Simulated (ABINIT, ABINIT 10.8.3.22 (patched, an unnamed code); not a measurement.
**How the form of the self-energy moves the gap of NaCl (Fm-3m)**

Wanted: the gap of NaCl (Fm-3m) under several approximations, with cost.

Calculated with ABINIT 10.8.3.22 (patched build); PBE and many-body steps on it, plane waves.

The database entry behind the starting cell differs from later determinations by our own check (an axis about 0.4 % short against later determinations), so it need not match the best structure at ambient conditions.

### Step 1. Set-up

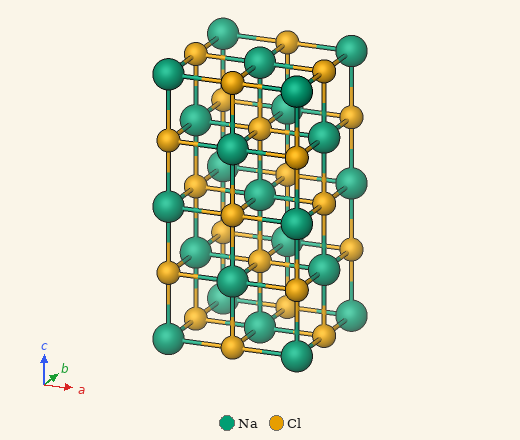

The cell as given, from a free direction (sodium teal, chlorine orange). 1×1×2 cells are drawn. This picture shows the conventional cell, with its axes. Some periodic images of atoms are drawn too.

The cell and positions come from the Crystallography Open Database and are kept as given unless a step says otherwise.

### Step 2. Empty states on the mesh, 4×4×4 mesh, 88 bands

This step: ABINIT 10.8.3.22 (patched build); DFT, PBE, plane waves, norm-conserving pseudopotentials.

The sums over transitions need many empty states on a uniform mesh; this step solves for them.

run.abi reads:

```
acell 3*1.0 Angstrom
rprim 
  0.000000000000 2.810000000000 2.810000000000
  2.810000000000 0.000000000000 2.810000000000
  2.810000000000 2.810000000000 0.000000000000
ntypat 2
znucl 11 17
natom 2
typat 1 2
xred 
  0.000000000000 0.000000000000 0.000000000000
  0.500000000000 0.500000000000 0.500000000000
pp_dirpath "pseudos"
pseudos "Na.upf, Cl.upf"
ecut 38
ngkpt 4 4 4
nshiftk 1
shiftk 0 0 0
kptopt 1
chksymbreak 0
iscf -2
irdden 1
istwfk *1
nband 88
nbdbuf 8
tolwfr 1e-09
nstep 60
prtvol 0
indata_prefix "in"
outdata_prefix "out"
tmpdata_prefix "tmp"
```

Started as:

```
$ abinit run.abi > log
```

Numbers of over 12 decimals in the logs are rounded to 6 here.

What it wrote:

```text
.Version 10.8.3.22 of ABINIT. v10.8.2 released Aug 2026.

 Symmetries : space group Fm -3 m (#225); Bravais cF (face-center cubic)
[... echo of the input left out ...]
== DATASET  1 ==================================================================
-   mpi_nproc: 1, omp_nthreads: -1 (-1 if OMP is not activated)

--- !DatasetInfo
iteration_state: {dtset: 1, }
dimensions: {natom: 2, nkpt: 8, mband: 88, nsppol: 1, nspinor: 1, nspden: 1, mpw: 3383, }
cutoff_energies: {ecut:  38.0, pawecutdg:  -1.0, }
[...]
2.80427    2.88683    2.90839    2.90839    2.90839    2.91871    2.91871    2.91871
   3.02479    3.02479    3.02479    3.04581    3.10904    3.10905    3.18257    3.18592
 prteigrs : prtvol=0 or 1, do not print more k-points.

== END DATASET(S) ==============================================================
================================================================================

 -outvars: echo values of variables after computation  --------
            nband          88
             nkpt           8
          spgroup         225
 [... the other variables as echoed above ...]

 Calculation completed.
```

Elapsed: 52 s, on 1 MPI rank of Arm Neoverse V1, shared host; peak memory 0.1 GiB.

Numbers from this step:

```yaml
gap: 5.150 eV
k_of_the_valence_top: 0, 0, 0
k_of_the_conduction_bottom: 0, 0, 0
least_direct_gap: 5.150 eV
k_points_computed: 8
lowest_point_of_the_top_converged_band_above_the_valence_top: 76.1511 eV
```

On this mesh the gap is 5.150 eV.

The density comes from a self-consistent run that is not shown.

### Step 3. Screening, 4×4×4 mesh, 37 bands, screening to 114.3 eV

The RPA dielectric matrix is built and inverted for each q.

This step: RPA screening on PBE, plane waves, norm-conserving pseudopotentials.

Edit run.abi of step 2 so:

```diff
@@ -20,10 +20,11 @@
 chksymbreak 0
-iscf -2
-irdden 1
 istwfk *1
-nband 88
-nbdbuf 8
-tolwfr 1e-09
-nstep 60
-prtvol 0
+occopt 1
+irdwfk 1
+optdriver 3
+nband 37
+ecuteps 4.2
+inclvkb 2
+awtr 1
+symchi 1
 indata_prefix "in"
```

Started as:

```
$ abinit run.abi > log
```

What it wrote:

```text
.Version 10.8.3.22 of ABINIT. v10.8.2 released Aug 2026.

 Symmetries : space group Fm -3 m (#225); Bravais cF (face-center cubic)
[... echo of the input left out ...]
== DATASET  1 ==================================================================
-   mpi_nproc: 1, omp_nthreads: -1 (-1 if OMP is not activated)

--- !DatasetInfo
iteration_state: {dtset: 1, }
dimensions: {natom: 2, nkpt: 8, mband: 37, nsppol: 1, nspinor: 1, nspden: 1, mpw: 3383, }
cutoff_energies: {ecut:  38.0, pawecutdg:  -1.0, }
electrons: {nelect:   1.60000000E+01, charge:   0.00000000E+00, occopt:   1.00000000E+00, tsmear:   1.00000000E-02, }

 SCREENING: Calculation of the susceptibility and dielectric matrices

 Based on a program developped by R.W. Godby, V. Olevano, G. Onida, and L. Reining.
 Incorporated in ABINIT by V. Olevano, G.-M. Rignanese, and M. Torrent.
.Using double precision arithmetic ; gwpc =  8

[... cell and pseudopotentials left out ...]
--------------------------------------------------------------------------------

 ==== K-mesh for the wavefunctions ====
 Number of points in the irreducible wedge :     8
[... list of points left out ...]
 Together with 48 symmetry operations and time-reversal symmetry
 yields    64 points in the full Brillouin Zone.

 ==== Q-mesh for the screening function ====
 Number of points in the irreducible wedge :     8
[... list of points left out ...]
 Together with 48 symmetry operations and time-reversal symmetry
 yields    64 points in the full Brillouin Zone.

 setmesh: FFT mesh size selected  =    27x   27x   27
          total number of points  =        19683

 vcoul_init : cutoff-mode = AUXILIARY_FUNCTION
 q-points for optical limit:   1
     1)      0.000010    0.000020    0.000030

- screening: taking advantage of time-reversal symmetry
- Maximum band index for partially occupied states nbvw = 8
- Remaining bands to be divided among processors   nbcw = 29
- Number of bands treated by each node ~29

 Number of electrons calculated from density =   16.0000; Expected =   16.0000
 average of density, n =  0.053429
 r_s =    1.6471
 omega_plasma =   22.2968 [eV]

 calculating chi0 at frequencies [eV] :
  1    0.000000E+00    0.000000E+00
  2    0.000000E+00    2.229681E+01

--------------------------------------------------------------------------------
  q-point number  1        q = ( 0.000000, 0.000000, 0.000000) [r.l.u.]
--------------------------------------------------------------------------------
[... chi0 elements left out ...]
 For q-point:  0.000010 0.000020 0.000030
  dielectric constant =   2.3604
  dielectric constant without local fields =   2.7744

  Average fulfillment of the sum rule on Im[epsilon] for q-point    1 :     35.73  [%]
[... wings left out ...]
  q-point number  2        q = ( 0.250000, 0.000000, 0.000000) [r.l.u.]
--------------------------------------------------------------------------------
[... chi0 elements left out ...]
  Average fulfillment of the sum rule on Im[epsilon] for q-point    2 :     49.23  [%]

 [... 6 further q-points ...]
```

Elapsed: 14 s, on 1 MPI rank; peak memory 0.19 GiB.

This step gave:

| Quantity | Value |
| --- | --- |
| ε∞ with local fields, on this mesh, along the program's q direction | 2.360 |
| the same without local fields | 2.774 |
| plasma frequency | 22.30 eV |
| plane waves in the screening matrix | 113 |

Local fields lower ε∞ by 15 %. On a Γ-centred mesh this coarse the value itself is usually too large, while a short band sum pulls it down.

### Step 4. G0W0, Godby-Needs plasmon pole

The self-energy is evaluated for the states that the input lists, and the levels follow from it, in one-shot runs by the linearised quasiparticle equation.

This step: G0W0 on PBE, plane waves, norm-conserving pseudopotentials.

Edit run.abi of step 3 so:

```diff
@@ -23,8 +23,15 @@
 irdwfk 1
-optdriver 3
+optdriver 4
 nband 37
+gwcalctyp 0
+ecutsigx 38
+symsigma 1
+nkptgw 1
+kptgw 
+  0.0000000000 0.0000000000 0.0000000000
+bdgw 
+  6 12
 ecuteps 4.2
-inclvkb 2
-awtr 1
-symchi 1
+irdscr 1
+ppmodel 1
 indata_prefix "in"
```

Started as:

```
$ abinit run.abi > log
```

What it wrote:

```text
.Version 10.8.3.22 of ABINIT. v10.8.2 released Aug 2026.

 Symmetries : space group Fm -3 m (#225); Bravais cF (face-center cubic)
[... echo of the input left out ...]
== DATASET  1 ==================================================================
-   mpi_nproc: 1, omp_nthreads: -1 (-1 if OMP is not activated)

--- !DatasetInfo
iteration_state: {dtset: 1, }
dimensions: {natom: 2, nkpt: 8, mband: 37, nsppol: 1, nspinor: 1, nspden: 1, mpw: 3383, }
cutoff_energies: {ecut:  38.0, pawecutdg:  -1.0, }
electrons: {nelect:   1.60000000E+01, charge:   0.00000000E+00, occopt:   1.00000000E+00, tsmear:   1.00000000E-02, }

 SIGMA: Calculation of the GW corrections

 Based on a program developped by R.W. Godby, V. Olevano, G. Onida, and L. Reining.
 Incorporated in ABINIT by V. Olevano, G.-M. Rignanese, and M. Torrent.
.Using double precision arithmetic ; gwpc =  8

[... cell and pseudopotentials left out ...]
--------------------------------------------------------------------------------

 ==== K-mesh for the wavefunctions ====
 Number of points in the irreducible wedge :     8
[... list of points left out ...]
 Together with 48 symmetry operations and time-reversal symmetry
 yields    64 points in the full Brillouin Zone.

 ==== Q-mesh for screening function ====
 Number of points in the irreducible wedge :     8
[... list of points left out ...]
 Together with 48 symmetry operations and time-reversal symmetry
 yields    64 points in the full Brillouin Zone.

 vcoul_init : cutoff-mode = AUXILIARY_FUNCTION
 q-points for optical limit:   1
     1)      0.000010    0.000020    0.000030
 setmesh: FFT mesh size selected  =    45x   45x   45
          total number of points  =        91125

 Number of electrons calculated from density =   16.0000; Expected =   16.0000
 average of density, n =  0.053429
 r_s =    1.6471
 omega_plasma =   22.2968 [eV]

 === KS Band Gaps ===
  >>>> For spin  1
   Minimum direct gap =   5.1497 [eV], located at k-point      :   0.0000  0.0000  0.0000
   Fundamental gap    =   5.1497 [eV], Top of valence bands at :   0.0000  0.0000  0.0000
                                       Bottom of conduction at :   0.0000  0.0000  0.0000
 SIGMA fundamental parameters:
 PLASMON POLE MODEL  1
 number of plane-waves for SigmaX                 3383
 number of plane-waves for SigmaC and W            113
 number of plane-waves for wavefunctions          3383
 number of bands                                    37
 number of independent spin polarizations            1
 number of spinorial components                      1
 number of k-points in IBZ                           8
 number of q-points in IBZ                           8
 number of symmetry operations                      48
 number of k-points in BZ                           64
 number of q-points in BZ                           64
 number of frequencies for dSigma/dE                 9
 frequency step for dSigma/dE [eV]                0.25
 number of omega for Sigma on real axis              0
 max omega for Sigma on real axis  [eV]           0.00
 zcut for avoiding poles [eV]                     0.10

 EPSILON^-1 parameters (SCR file):
 dimension of the eps^-1 matrix on file            113
 dimension of the eps^-1 matrix used               113
 number of plane-waves for wavefunctions          3383
 number of bands                                    37
 number of q-points in IBZ                           8
 number of frequencies                               2
 number of real frequencies                          1
 number of imag frequencies                          1

 matrix elements of self-energy operator (all in [eV])

 Perturbative Calculation

--- !SelfEnergy_ee
iteration_state: {dtset: 1, }
kpoint     : [   0.000,    0.000,    0.000, ]
spin       : 1
KS_gap     :    5.150
QP_gap     :    7.917
Delta_QP_KS:    2.767
data: !SigmaeeData |
     Band     E0 <VxcDFT>   SigX SigC(E0)      Z dSigC/dE  Sig(E)    E-E0       E
        6  -0.539 -14.493 -18.927   2.387   0.816  -0.226 -16.163  -1.669  -2.208
        7  -0.539 -14.493 -18.927   2.387   0.816  -0.226 -16.163  -1.669  -2.208
        8  -0.539 -14.493 -18.927   2.387   0.816  -0.226 -16.163  -1.669  -2.208
        9   4.611  -8.178  -4.163  -2.748   0.867  -0.154  -7.080   1.098   5.709
       10  10.523  -8.376  -3.599  -2.834   0.860  -0.163  -6.706   1.671  12.194
       11  10.523  -8.376  -3.599  -2.834   0.860  -0.163  -6.706   1.671  12.194
       12  10.523  -8.376  -3.599  -2.834   0.860  -0.163  -6.706   1.671  12.194

== END DATASET(S) ==============================================================
================================================================================

 -outvars: echo values of variables after computation  --------
           etotal      0.0000000000E+00
            nband          37
             nkpt           8
          spgroup         225
 [... the other variables as echoed above ...]

 Calculation completed.
```

Run time: 4.3 s. Hardware: 1 MPI rank; peak memory 0.23 GiB.

This step gave:

```
G0W0 gap on the points computed              : 7.917 eV
starting gap on the mesh                     : 5.150 eV
k of the valence top                         : 0, 0, 0
k of the conduction bottom                   : 0, 0, 0
Z at the valence top                         : 0.816
Z at the conduction bottom                   : 0.867
least direct G0W0 gap on the computed points : 7.917 eV
```

The gap on the mesh goes from 5.15 eV to 7.92 eV, a correction of +2.77 eV.

### Step 5. G0W0, Hybertsen-Louie plasmon pole

Edit run.abi of step 4 so:

```diff
@@ -35,3 +35,3 @@
 irdscr 1
-ppmodel 1
+ppmodel 2
 indata_prefix "in"
```

Started as:

```
$ abinit run.abi > log
```

What it wrote:

```text
.Version 10.8.3.22 of ABINIT. v10.8.2 released Aug 2026.

 Symmetries : space group Fm -3 m (#225); Bravais cF (face-center cubic)
[... echo of the input left out ...]
== DATASET  1 ==================================================================
-   mpi_nproc: 1, omp_nthreads: -1 (-1 if OMP is not activated)

--- !DatasetInfo
iteration_state: {dtset: 1, }
dimensions: {natom: 2, nkpt: 8, mband: 37, nsppol: 1, nspinor: 1, nspden: 1, mpw: 3383, }
cutoff_energies: {ecut:  38.0, pawecutdg:  -1.0, }
electrons: {nelect:   1.60000000E+01, charge:   0.00000000E+00, occopt:   1.00000000E+00, tsmear:   1.00000000E-02, }

 SIGMA: Calculation of the GW corrections

 Based on a program developped by R.W. Godby, V. Olevano, G. Onida, and L. Reining.
 Incorporated in ABINIT by V. Olevano, G.-M. Rignanese, and M. Torrent.
.Using double precision arithmetic ; gwpc =  8

[... cell and pseudopotentials left out ...]
--------------------------------------------------------------------------------

 ==== K-mesh for the wavefunctions ====
 Number of points in the irreducible wedge :     8
[... list of points left out ...]
 Together with 48 symmetry operations and time-reversal symmetry
 yields    64 points in the full Brillouin Zone.

 ==== Q-mesh for screening function ====
 Number of points in the irreducible wedge :     8
[... list of points left out ...]
 Together with 48 symmetry operations and time-reversal symmetry
 yields    64 points in the full Brillouin Zone.

 vcoul_init : cutoff-mode = AUXILIARY_FUNCTION
 q-points for optical limit:   1
     1)      0.000010    0.000020    0.000030
 setmesh: FFT mesh size selected  =    45x   45x   45
          total number of points  =        91125

 Number of electrons calculated from density =   16.0000; Expected =   16.0000
[...]
number of q-points in BZ                           64
 number of frequencies for dSigma/dE                 9
 frequency step for dSigma/dE [eV]                0.25
 number of omega for Sigma on real axis              0
 max omega for Sigma on real axis  [eV]           0.00
 zcut for avoiding poles [eV]                     0.10

 EPSILON^-1 parameters (SCR file):
 dimension of the eps^-1 matrix on file            113
 dimension of the eps^-1 matrix used               113
 number of plane-waves for wavefunctions          3383
 number of bands                                    37
 number of q-points in IBZ                           8
 number of frequencies                               2
 number of real frequencies                          1
 number of imag frequencies                          1

 matrix elements of self-energy operator (all in [eV])

 Perturbative Calculation

--- !SelfEnergy_ee
iteration_state: {dtset: 1, }
kpoint     : [   0.000,    0.000,    0.000, ]
spin       : 1
KS_gap     :    5.150
QP_gap     :    7.971
Delta_QP_KS:    2.821
data: !SigmaeeData |
     Band     E0 <VxcDFT>   SigX SigC(E0)      Z dSigC/dE  Sig(E)    E-E0       E
        6  -0.539 -14.493 -18.927   2.119   0.890  -0.123 -16.553  -2.060  -2.599
        7  -0.539 -14.493 -18.927   2.119   0.890  -0.123 -16.553  -2.060  -2.599
        8  -0.539 -14.493 -18.927   2.119   0.890  -0.123 -16.553  -2.060  -2.599
        9   4.611  -8.178  -4.163  -3.173   0.905  -0.105  -7.416   0.761   5.372
       10  10.523  -8.376  -3.599  -3.021   0.906  -0.104  -6.786   1.591  12.114
       11  10.523  -8.376  -3.599  -3.021   0.906  -0.104  -6.786   1.591  12.114
       12  10.523  -8.376  -3.599  -3.021   0.906  -0.104  -6.786   1.591  12.114

== END DATASET(S) ==============================================================
================================================================================

 -outvars: echo values of variables after computation  --------
           etotal      0.0000000000E+00
            nband          37
             nkpt           8
          spgroup         225
 [... the other variables as echoed above ...]

 Calculation completed.
```

Elapsed: 4.2 s, on 1 MPI rank; peak memory 0.24 GiB.

This step gave:

```
G0W0 gap on the points computed              : 7.971 eV
starting gap on the mesh                     : 5.150 eV
k of the valence top                         : 0, 0, 0
k of the conduction bottom                   : 0, 0, 0
Z at the valence top                         : 0.89
Z at the conduction bottom                   : 0.905
least direct G0W0 gap on the computed points : 7.971 eV
```

Against G0W0 in ABINIT (4×4×4 mesh, 37 bands, screening to 114.3 eV, Godby-Needs plasmon pole), the gap moves by +0.054 eV.

### Step 6. G0W0, von der Linden-Horsch plasmon pole

Edit run.abi of step 5 so:

```diff
@@ -35,3 +35,3 @@
 irdscr 1
-ppmodel 2
+ppmodel 3
 indata_prefix "in"
```

Started as:

```
$ abinit run.abi > log
```

What it wrote:

```text
.Version 10.8.3.22 of ABINIT. v10.8.2 released Aug 2026.

 Symmetries : space group Fm -3 m (#225); Bravais cF (face-center cubic)
[... echo of the input left out ...]
== DATASET  1 ==================================================================
-   mpi_nproc: 1, omp_nthreads: -1 (-1 if OMP is not activated)

--- !DatasetInfo
iteration_state: {dtset: 1, }
dimensions: {natom: 2, nkpt: 8, mband: 37, nsppol: 1, nspinor: 1, nspden: 1, mpw: 3383, }
cutoff_energies: {ecut:  38.0, pawecutdg:  -1.0, }
[...]
10  10.523  -8.376  -3.599  -3.006   0.914  -0.094  -6.757   1.620  12.143
       11  10.523  -8.376  -3.599  -3.006   0.914  -0.094  -6.757   1.620  12.143
       12  10.523  -8.376  -3.599  -3.006   0.914  -0.094  -6.757   1.620  12.143

== END DATASET(S) ==============================================================
================================================================================

 -outvars: echo values of variables after computation  --------
           etotal      0.0000000000E+00
            nband          37
             nkpt           8
          spgroup         225
 [... the other variables as echoed above ...]

 Calculation completed.
```

It took 3.5 s on 1 MPI rank; peak memory 0.24 GiB.

Numbers from this step:

| Item | Value |
| --- | --- |
| G0W0 gap on the points computed | 8.06 eV |
| starting gap on the mesh | 5.150 eV |
| k of the valence top | 0, 0, 0 |
| k of the conduction bottom | 0, 0, 0 |
| least direct G0W0 gap on the computed points | 8.06 eV |

Against G0W0 in ABINIT (4×4×4 mesh, 37 bands, screening to 114.3 eV, Godby-Needs plasmon pole), the gap moves by +0.143 eV.

### Step 7. One-shot COHSEX

This step: one-shot COHSEX on PBE, plane waves, norm-conserving pseudopotentials.

Edit run.abi of step 6 so:

```diff
@@ -25,3 +25,3 @@
 nband 37
-gwcalctyp 0
+gwcalctyp 7
 ecutsigx 38
@@ -35,3 +35,2 @@
 irdscr 1
-ppmodel 3
 indata_prefix "in"
```

Started as:

```
$ abinit run.abi > log
```

What it wrote:

```text
.Version 10.8.3.22 of ABINIT. v10.8.2 released Aug 2026.

 Symmetries : space group Fm -3 m (#225); Bravais cF (face-center cubic)
[... echo of the input left out ...]
== DATASET  1 ==================================================================
-   mpi_nproc: 1, omp_nthreads: -1 (-1 if OMP is not activated)

--- !DatasetInfo
iteration_state: {dtset: 1, }
dimensions: {natom: 2, nkpt: 8, mband: 37, nsppol: 1, nspinor: 1, nspden: 1, mpw: 3383, }
cutoff_energies: {ecut:  38.0, pawecutdg:  -1.0, }
[...]
10  10.523  -8.376  -3.599  -4.123   1.000   0.000  -7.722   0.655  11.178
       11  10.523  -8.376  -3.599  -4.123   1.000   0.000  -7.722   0.655  11.178
       12  10.523  -8.376  -3.599  -4.123   1.000   0.000  -7.722   0.655  11.178

== END DATASET(S) ==============================================================
================================================================================

 -outvars: echo values of variables after computation  --------
           etotal      0.0000000000E+00
            nband          37
             nkpt           8
          spgroup         225
 [... the other variables as echoed above ...]

 Calculation completed.
```

Wall time 2.8 s (1 MPI rank); peak memory 0.23 GiB.

This step gave:

- quasiparticle gap on the points computed: 9.356 eV
- starting gap on the mesh: 5.150 eV
- k of the valence top: 0, 0, 0
- k of the conduction bottom: 0, 0, 0
- least direct quasiparticle gap on the computed points: 9.356 eV

Against G0W0 in ABINIT (4×4×4 mesh, 37 bands, screening to 114.3 eV, Godby-Needs plasmon pole), the gap moves by +1.439 eV.

[end of part 1 of 2]

[Paths, hosts, dates, memory and timing lines, banners, echoed tables and standing remarks are left out of the program output.]

[Logs are printed without paths, hosts, clocks, repeated set-up lines and the standing remarks that a program may print on its own settings, such as how far it seeks lower states.]

[Runs of the session that timed out or met a known fault of the program may be left out.]

[Hosts, paths, dates, database ids (printed as entryN), source tags and the programs' standing remarks are cut or masked in the printed files.]

[G0W0 gaps are taken among the corrected bands and points alone; a level outside them can change the order at an edge.]

[Where the unnamed code stands beside ABINIT at settings called matched, ABINIT's density can come from a denser mesh and the files from another edition; pairs whose starting gaps differed by over 0.03 eV were left out, so agreement reads better than it is.]
